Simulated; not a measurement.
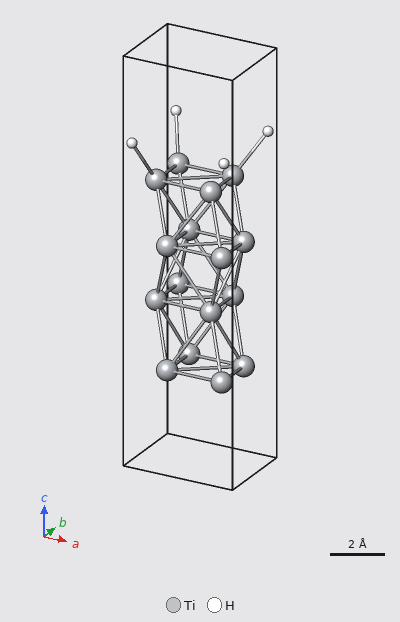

Figure 1. The structure (ball-and-stick view of the cell of the calculation, with the vacuum cut short, seen slightly off an axis).

Run report: Ti8H, single-point calculation

The run: single-point calculation of Ti8H (slab, 18 atoms in the cell). Method and program: DFT PBE, scalar-relativistic, plane waves, PAW, no spin polarisation.

The structure derives from an entry of the Crystallography Open Database. Figures and captions count atoms from 1; the log counts them from 0 in places.

Log:
```
Engine: dft, aarch64-unknown-linux-gnu
Pseudopotentials: kind: paw
Pseudopotential: Ti, paw, valence charge 12, recommended cutoff 420 eV (normal), Ti.paw
Pseudopotential: H, paw, valence charge 1, recommended cutoff 420 eV (normal), H.paw
Functional definition: PBE
  parameter kappa = 0.804
  parameter beta = 0.06672455060314922
  exchange = pbe_x(kappa = kappa, mu = beta*pi^2/3)
  correlation = pbe_c(beta = beta)
Crystal: 18 atoms, lattice volume = 744.920 Å³
Basis set: ecut = 420 eV, 14519 PW (Γ), exchange–correlation on 80×80×360 points (8 copies of the dense FFT grid, shifted against one another)
Bands: 117, of which v1, the nominal top of the filled ones, is band 97 counted from 1 (96 counted from 0)
Symmetry: 2 space group operations
Space group: Cm (ITA 8), of the structure as read, at distance tolerance 9.1e-5 Å
k-points: 13 of 36 (time reversal used)
Non-local potential: Ti, projectors of the file, l = 0: 3, l = 1: 2, l = 2: 3, l = 3: 1
Non-local potential: H, projectors of the file, l = 0: 2, l = 1: 1
PAW form: soft (Blöchl's): semilocal exchange-correlation on the pseudo side does not see the compensation charge
PAW one-centre angular grid: Ti, 590 points (default); XC on 64 Gauss nodes
PAW one-centre angular grid: H, 110 points (default); XC on 64 Gauss nodes
Initial density: superposition of atomic densities (neutral atoms: chi_scale 0, normalization atom), corrected by the library's trained network
Initial wavefunctions: pseudopotential atomic-orbital guess
Functional: x = pbe(κ = 0.804, μ = 0.2195149727645171), c = pbe(β = 0.06672455060314922)
SCF iter   1: F=—  HF=-40018.910124 eV  |F-HF|=—  |Δ(HF+E_count)|=         —  Δρ=7.88e-3  dr2=4.96e0  ethr=1.77e-3  p=0.071 e·Å  D=1.74e-2 V/Å  ΔV_dip=-0.43 eV  dr2_dipole=2.21e0  V_vac-E_F(+/−)=3.69/4.12 eV  ⟨swp⟩=9.5  Hψ=7095  notcnv=0
efield: sawtooth ramp at fractional position 0.8140 (placed from the atoms, in the widest stretch of the axis that holds none; the zero of the levels goes with the place), width 0.0400; the density the first Hamiltonian is built on has a dipole p = 0.071 e·Å; the dipole correction subtracts the counter field D = 1.74e-2 V/Å, which shifts the + side's vacuum level by -0.43 eV against the − side's; the planar-averaged density in the ramp window peaks in size at 7.7e-5 e/Å³
preconditioner: auto → LDOS  [metal: Δε(μ)=0.004 eV  Ē_g=2.321 eV  σ=0.100 eV  W_gap=0.02  n_scr=124 (ndim 8)  ℏωp=11.1 eV  f_vac=0.545  D(μ)=30.74/eV (n_scr^D=266)  β→1.0]
SCF iter   2: F=—  HF=-40018.815277 eV  |F-HF|=—  |Δ(HF+E_count)|=   9.48e-2  Δρ=3.05e-3  dr2=1.49e-1  ethr=1.77e-3  p=0.044 e·Å  D=1.08e-2 V/Å  ΔV_dip=-0.27 eV  dr2_dipole=1.40e-2  V_vac-E_F(+/−)=4.13/4.40 eV  ⟨swp⟩=2.0  Hψ=1921  notcnv=0  defer=40
SCF iter   3: F=—  HF=-40018.824425 eV  |F-HF|=—  |Δ(HF+E_count)|=   9.15e-3  Δρ=1.69e-3  dr2=4.43e-2  ethr=7.66e-5  p=0.048 e·Å  D=1.17e-2 V/Å  ΔV_dip=-0.29 eV  dr2_dipole=2.75e-6  V_vac-E_F(+/−)=4.13/4.42 eV  ⟨swp⟩=3.3  Hψ=3382  notcnv=0  defer=52
SCF iter   4: F=—  HF=-40018.820476 eV  |F-HF|=—  |Δ(HF+E_count)|=   3.95e-3  Δρ=4.24e-4  dr2=2.94e-3  ethr=2.28e-5  p=0.048 e·Å  D=1.18e-2 V/Å  ΔV_dip=-0.29 eV  dr2_dipole=1.85e-4  V_vac-E_F(+/−)=4.15/4.44 eV  ⟨swp⟩=2.0  Hψ=1917  notcnv=0  defer=52
SCF iter   5: F=—  HF=-40018.820806 eV  |F-HF|=—  |Δ(HF+E_count)|=   3.30e-4  Δρ=1.86e-4  dr2=3.85e-4  ethr=1.52e-6  p=0.050 e·Å  D=1.21e-2 V/Å  ΔV_dip=-0.30 eV  dr2_dipole=3.80e-6  V_vac-E_F(+/−)=4.15/4.45 eV  ⟨swp⟩=2.1  Hψ=2055  notcnv=0  defer=52
SCF iter   6: F=—  HF=-40018.820950 eV  |F-HF|=—  |Δ(HF+E_count)|=   1.44e-4  Δρ=8.84e-5  dr2=1.05e-4  ethr=1.98e-7  p=0.051 e·Å  D=1.23e-2 V/Å  ΔV_dip=-0.31 eV  dr2_dipole=5.41e-6  V_vac-E_F(+/−)=4.15/4.46 eV  ⟨swp⟩=2.8  Hψ=2584  notcnv=0  defer=52
SCF iter   7: F=—  HF=-40018.820983 eV  |F-HF|=—  |Δ(HF+E_count)|=   3.26e-5  Δρ=2.94e-5  dr2=1.44e-5  ethr=5.40e-8  p=0.051 e·Å  D=1.23e-2 V/Å  ΔV_dip=-0.31 eV  dr2_dipole=1.63e-6  V_vac-E_F(+/−)=4.16/4.46 eV  ⟨swp⟩=2.0  Hψ=1766  notcnv=0  defer=52
SCF iter   8: F=—  HF=-40018.820973 eV  |F-HF|=—  |Δ(HF+E_count)|=   1.02e-5  Δρ=1.46e-5  dr2=3.57e-6  ethr=7.41e-9  p=0.051 e·Å  D=1.23e-2 V/Å  ΔV_dip=-0.31 eV  dr2_dipole=6.13e-8  V_vac-E_F(+/−)=4.16/4.46 eV  ⟨swp⟩=2.2  Hψ=1984  notcnv=0  defer=35
SCF iter   9: F=—  HF=-40018.820973 eV  |F-HF|=—  |Δ(HF+E_count)|=   5.88e-7  Δρ=3.52e-6  dr2=1.38e-7  ethr=1.84e-9  p=0.051 e·Å  D=1.23e-2 V/Å  ΔV_dip=-0.31 eV  dr2_dipole=2.03e-8  V_vac-E_F(+/−)=4.16/4.46 eV  ⟨swp⟩=2.2  Hψ=1958  notcnv=0  defer=35
SCF iter  10: F=-40018.820973 eV  HF=-40018.820973 eV  |F-HF|=2.29e-8  |Δ(HF+E_count)|=   1.62e-7  Δρ=1.56e-6  dr2=2.27e-8  ethr=5.15e-11  p=0.051 e·Å  D=1.23e-2 V/Å  ΔV_dip=-0.31 eV  dr2_dipole=5.81e-10  V_vac-E_F(+/−)=4.16/4.46 eV  ⟨swp⟩=17.5  Hψ=6444  notcnv=0
SCF 1 converged in 10 iterations: F = -40018.820973 eV  dr2 = 2.27e-8
  greatest PAW one-centre occupation: 0.999 electrons in one spin orbital (limit 2), on the Ti atom at site 9 (counted from 0), in its partial waves of l = 0
```

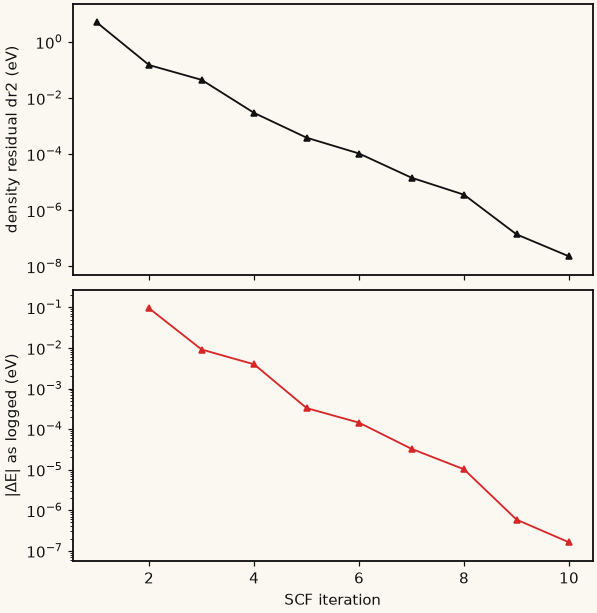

Figure 2. Convergence of the self-consistent field: density residual dr2 and size of the energy change against the SCF iteration. The residual falls at every step.

```
SCF converged after 10 iterations
Free energy (F): -40018.820973 eV
Harris-Foulkes:  -40018.820973 eV  (|F-HF|=2.29e-8)
Internal energy: -40018.649724 eV  (E = F + TS)
E sigma→0 (E₀):  -40018.735349 eV
Entropy (-TS):   -0.171249 eV (-9.514 meV/atom)
Fermi energy:    2.482695 eV
Dipole field:    D = 0.012330 V/Å  (p = 0.050757 e·Å, saw-weighted, corrected)
Work function:   Φ+ = 4.1577 eV   Φ− = 4.4648 eV
Levels:          The Fermi level and band energies are counted from a zero that moves with the ramp; work functions are not
--- Per-component energies (eV) ---
  E_band       = -4618.984837
  E_kinetic    = 4371.953905
  E_local      = -201392.935522  (includes V_loc(G=0)·N_el)
  E_nonlocal   = 139.082240
  E_hartree    = 98479.848805
  E_xc         = -1567.161108
  E_vxc        = -1960.276265  (∫ρ·V_xc dr)
  E_paw        = -16764.144436  (= ΣΔE_a)
  E_vpaw       = -2738.359651  (= ΣTr[D̂ρ^β])
  E_aug_tail   = -0.000382  (compensation charges beyond the density's cutoff)
  E_efield     = 0.000313  (sawtooth field / dipole correction)
  E_vefield    = 1.845582  (∫n·V_field dr)
  E_ewald      = 76714.706460
  E_smearing   = -0.171249  (= −TS)
  E_closure    = -0.000000  (closes the sum)
  Σ components = -40018.820973   (vs F -40018.820973, Δ=0.00e0)
--- Forces (eV/Å), atoms counted from 1 ---
  atom   1  Ti    -0.00028822    -0.00368306     0.59325166
  atom   2  Ti     0.00000000     0.00850357     0.58408886
  atom   3  Ti     0.00028822    -0.00368306     0.59325166
  atom   4  Ti     0.00000000     0.01188397     0.58316407
  atom   5  Ti    -0.00000000    -0.00346073    -0.59444922
  atom   6  Ti     0.01629025    -0.00036968    -0.57738153
  atom   7  Ti    -0.00000000    -0.01210016    -0.57714194
  atom   8  Ti    -0.01629025    -0.00036968    -0.57738153
  atom   9  Ti    -0.06938233    -0.03437205    -0.02159914
  atom  10  Ti    -0.00000000    -0.02887636    -0.41346697
  atom  11  Ti     0.06938233    -0.03437205    -0.02159914
  atom  12  Ti     0.00000000     0.12087708    -0.06168925
  atom  13  Ti    -0.00000000    -0.18859303     0.69570085
  atom  14  Ti     0.32154188    -0.20427613     0.08363698
  atom  15  Ti    -0.00000000    -0.14867293     0.25130340
  atom  16  Ti    -0.32154188    -0.20427613     0.08363698
  atom  17  H      0.54191835     0.36291473    -0.31165035
  atom  18  H     -0.54191835     0.36291473    -0.31165035
  max |Σ_I F_I| component: 2.50e-5 eV/Å
--- Band table (eV; the first three rows and the last of 13) ---
  k-point 0: bands = ["-54.4530", "-54.3939", "-54.3782", "-54.3770", "-54.3749", "-54.3166", "-54.2976", "-54.2969", "-54.2552", "-54.1854", "-54.1847", "-54.1776", "-54.1747", "-54.1276", "-54.1266", "-54.1262", "-30.9476", "-30.9137", "-30.9015", "-30.8988", "-30.8931", "-30.8708", "-30.8620", "-30.8543", "-30.8534", "-30.8498", "-30.8477", "-30.8045", "-30.7997", "-30.7986", "-30.6274", "-30.6223", "-30.6222", "-30.5628", "-30.5484", "-30.5479", "-30.5280", "-30.5279", "-30.5272", "-30.5165", "-30.4978", "-30.4876", "-30.4489", "-30.4150", "-30.4145", "-30.4138", "-30.4112", "-30.4041", "-30.3531", "-30.3528", "-30.3446", "-30.3421", "-30.3419", "-30.3369", "-30.3265", "-30.3240", "-30.2741", "-30.2627", "-30.2620", "-30.2592", "-30.2410", "-30.2407", "-30.1791", "-30.1786", "-5.6506", "-3.2275", "-2.2020", "-0.9740", "-0.2966", "-0.0258", "-0.0223", "-0.0176", "0.1053", "0.1344", "0.1637", "0.3288", "0.3351", "0.3418", "0.4769", "0.4916", "0.5146", "1.0519", "1.0523", "1.0829", "1.3427", "1.3683", "1.3793", "1.7105", "1.7424", "1.7485", "2.2886", "2.4737", "2.4985", "2.5483", "2.7214", "2.8892", "2.9049", "2.9467", "2.9653", "3.0664", "3.1212", "3.1307", "3.1489", "3.1665", "3.1901", "3.1906", "3.2770", "3.2955", "3.3804", "3.4013", "3.5319", "3.5368", "3.5400", "3.5531", "3.5615", "3.6170", "3.6396"]
  k-point 1: bands = ["-54.4479", "-54.3883", "-54.3819", "-54.3782", "-54.3751", "-54.3190", "-54.3004", "-54.2976", "-54.2505", "-54.1892", "-54.1847", "-54.1778", "-54.1723", "-54.1300", "-54.1268", "-54.1265", "-30.9354", "-30.8965", "-30.8820", "-30.8803", "-30.8719", "-30.8609", "-30.8494", "-30.8447", "-30.8438", "-30.8300", "-30.8265", "-30.7975", "-30.7928", "-30.7917", "-30.6234", "-30.6170", "-30.6150", "-30.5653", "-30.5577", "-30.5502", "-30.5370", "-30.5337", "-30.5275", "-30.5200", "-30.5130", "-30.4907", "-30.4634", "-30.4423", "-30.4221", "-30.4105", "-30.4035", "-30.4021", "-30.3775", "-30.3694", "-30.3688", "-30.3572", "-30.3380", "-30.3268", "-30.3170", "-30.3144", "-30.2842", "-30.2778", "-30.2752", "-30.2561", "-30.2534", "-30.2478", "-30.2065", "-30.1839", "-5.6329", "-3.0439", "-2.0319", "-0.8117", "-0.2111", "-0.1354", "0.0344", "0.0490", "0.0591", "0.1970", "0.2436", "0.3225", "0.4021", "0.4134", "0.6432", "0.6503", "0.6762", "1.1203", "1.1218", "1.1478", "1.4135", "1.4372", "1.4528", "1.7196", "1.7250", "1.7585", "2.2152", "2.4424", "2.4690", "2.5393", "2.6218", "2.7394", "2.7528", "2.7996", "2.8379", "2.8750", "2.9921", "3.0290", "3.0875", "3.1914", "3.2256", "3.2502", "3.2853", "3.3089", "3.3094", "3.3461", "3.3967", "3.4055", "3.4267", "3.4402", "3.4733", "3.5524", "3.5652"]
  k-point 2: bands = ["-54.4341", "-54.3959", "-54.3782", "-54.3752", "-54.3734", "-54.3293", "-54.3054", "-54.2977", "-54.2376", "-54.2017", "-54.1847", "-54.1787", "-54.1632", "-54.1385", "-54.1269", "-54.1265", "-30.9039", "-30.8624", "-30.8479", "-30.8428", "-30.8416", "-30.8308", "-30.8212", "-30.8206", "-30.8121", "-30.7930", "-30.7853", "-30.7763", "-30.7711", "-30.7426", "-30.6358", "-30.6263", "-30.5937", "-30.5805", "-30.5779", "-30.5739", "-30.5670", "-30.5458", "-30.5205", "-30.5105", "-30.5075", "-30.5025", "-30.4995", "-30.4531", "-30.4437", "-30.4429", "-30.4253", "-30.4206", "-30.3930", "-30.3884", "-30.3853", "-30.3760", "-30.3561", "-30.3204", "-30.3191", "-30.3138", "-30.3133", "-30.3011", "-30.2940", "-30.2750", "-30.2673", "-30.2582", "-30.2409", "-30.1986", "-5.5980", "-2.5173", "-1.5543", "-0.8620", "-0.3834", "-0.2614", "0.2064", "0.2164", "0.2850", "0.4034", "0.4145", "0.4394", "0.6385", "0.6489", "0.8498", "0.9965", "1.0307", "1.3033", "1.3124", "1.3285", "1.5439", "1.6102", "1.6326", "1.7216", "1.7386", "1.7564", "1.9354", "2.2014", "2.2324", "2.3179", "2.3917", "2.4596", "2.4844", "2.5277", "2.6065", "2.6959", "2.7047", "2.7356", "2.8726", "2.8850", "2.9290", "2.9448", "3.1119", "3.1532", "3.1613", "3.2051", "3.2102", "3.2316", "3.2868", "3.3337", "3.3571", "3.4462", "3.5720"]
  k-point 12: bands = ["-54.4220", "-54.4030", "-54.3888", "-54.3697", "-54.3620", "-54.3344", "-54.3165", "-54.2932", "-54.2266", "-54.2080", "-54.1941", "-54.1743", "-54.1553", "-54.1428", "-54.1341", "-54.1225", "-30.8812", "-30.8472", "-30.8350", "-30.8290", "-30.8212", "-30.8198", "-30.8113", "-30.8022", "-30.7886", "-30.7704", "-30.7670", "-30.7365", "-30.7297", "-30.6919", "-30.6824", "-30.6550", "-30.6309", "-30.6142", "-30.5838", "-30.5653", "-30.5568", "-30.5490", "-30.5215", "-30.5146", "-30.4972", "-30.4933", "-30.4861", "-30.4812", "-30.4760", "-30.4620", "-30.4408", "-30.4212", "-30.4114", "-30.4067", "-30.3977", "-30.3735", "-30.3573", "-30.3467", "-30.3238", "-30.3203", "-30.3145", "-30.2940", "-30.2907", "-30.2866", "-30.2788", "-30.2633", "-30.2449", "-30.2200", "-5.5765", "-2.0285", "-1.1891", "-1.1214", "-0.4598", "-0.4324", "-0.0196", "0.0985", "0.4320", "0.6423", "0.6890", "0.7158", "0.8280", "0.9666", "0.9843", "1.1924", "1.2384", "1.3626", "1.4444", "1.4663", "1.5793", "1.6359", "1.6787", "1.7207", "1.7497", "1.8153", "1.8281", "1.9282", "2.0713", "2.1038", "2.1520", "2.2524", "2.3102", "2.3510", "2.4151", "2.4560", "2.5233", "2.6631", "2.6867", "2.7692", "2.8119", "2.8351", "2.8927", "2.9293", "2.9999", "3.0673", "3.1231", "3.2180", "3.2873", "3.3664", "3.4440", "3.5208", "3.5769"]
```

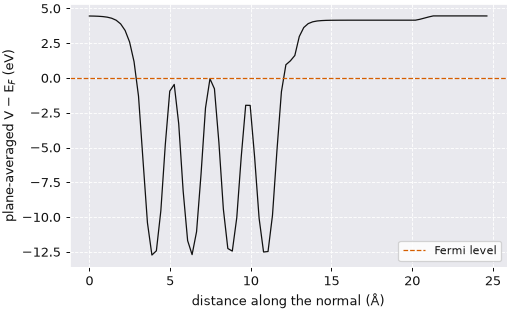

Figure 3. Plane average of the electrostatic potential energy of an electron across the cell, from the Fermi level. The vacuum level lies 4.16 eV above the Fermi level on the upper side and 4.46 eV on the lower.

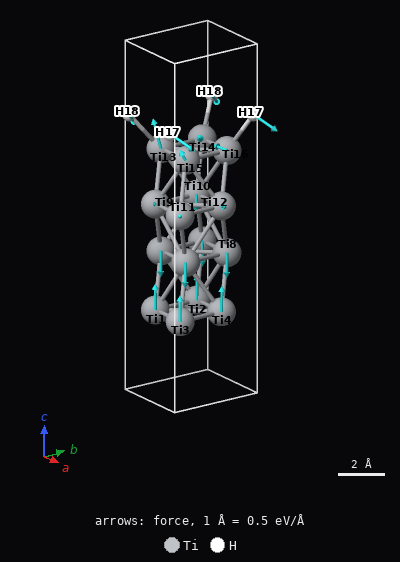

Figure 4. Forces on the atoms as teal arrows (ball-and-stick view of the cell of the calculation, with the vacuum cut short, seen slightly off an axis; atoms are numbered from 1 in the order of the input). The largest act on H17, H18 (0.72 eV/Å); Ti13 (0.72 eV/Å); Ti1, Ti3, Ti5 (0.59 eV/Å); Ti2, Ti4 (0.58 eV/Å), among others. The geometry is not a stationary point of this energy.

The run was set up as follows.

The input:
```yaml
crystal:
  lattice:
    - [5.8769161223, 0.0, 0.0]
    - [-2.9384580611, 5.0895586578, 0.0]
    - [0.0, 0.0, 24.904613375]
  atoms:
    - { symbol: Ti, position: [0.3333333333, 0.1666666667, 0.1606128126] }
    - { symbol: Ti, position: [0.3333333333, 0.6666666667, 0.1606128126] }
    - { symbol: Ti, position: [0.8333333333, 0.1666666667, 0.1606128126] }
    - { symbol: Ti, position: [0.8333333333, 0.6666666667, 0.1606128126] }
    - { symbol: Ti, position: [0.1666666667, 0.3333333333, 0.2539817387] }
    - { symbol: Ti, position: [0.1666666667, 0.8333333333, 0.2539817387] }
    - { symbol: Ti, position: [0.6666666667, 0.3333333333, 0.2539817387] }
    - { symbol: Ti, position: [0.6666666667, 0.8333333333, 0.2539817387] }
    - { symbol: Ti, position: [0.3333333333, 0.1666666667, 0.3510181661] }
    - { symbol: Ti, position: [0.3333333333, 0.6666666667, 0.3510181661] }
    - { symbol: Ti, position: [0.8333333333, 0.1666666667, 0.3510181661] }
    - { symbol: Ti, position: [0.8333333333, 0.6666666667, 0.3510181661] }
    - { symbol: Ti, position: [0.1666666667, 0.3333333333, 0.437855156] }
    - { symbol: Ti, position: [0.1666666667, 0.8333333333, 0.437855156] }
    - { symbol: Ti, position: [0.6666666667, 0.3333333333, 0.437855156] }
    - { symbol: Ti, position: [0.6666666667, 0.8333333333, 0.437855156] }
    - { symbol: H, position: [-0.0781872653, 0.0, 0.5073201975] }
    - { symbol: H, position: [0.0781872653, 0.0, 0.5073201975] }
basis:
  ecutwfc: 420
kpoints:
  mp_grid: { grid: [6, 6, 1] }
hamiltonian:
  xc: pbe
scf:
  occupations: { method: gaussian, width: 0.1 }
output:
  forces: true
  eigenvalues: true
efield:
  axis: 3
  dipole_correction: true
  ramp_width: 0.04
```

Launched with:
```bash
dft run input.yaml --threads 4 --pin off --max-ram 12288MiB --backend cpu --events-out ev --progress --plain --runs-dir out
```

Results in brief:

```tsv
quantity	value
outcome	converged
electrons treated	194
free energy	−40018.8210 eV
work function, top face	4.16 eV
work function, bottom face	4.46 eV
Fermi energy	2.483 eV
gap on the k-point mesh	none (metallic)
work function (upper face)	4.16 eV
largest force (length of the vector)	0.723 eV/Å
hardware	4 threads of Arm Neoverse N1, 24 GiB of memory available, shared host
wall time	52 s (CPU time 3.4 min)
peak memory	2.1 GiB
```
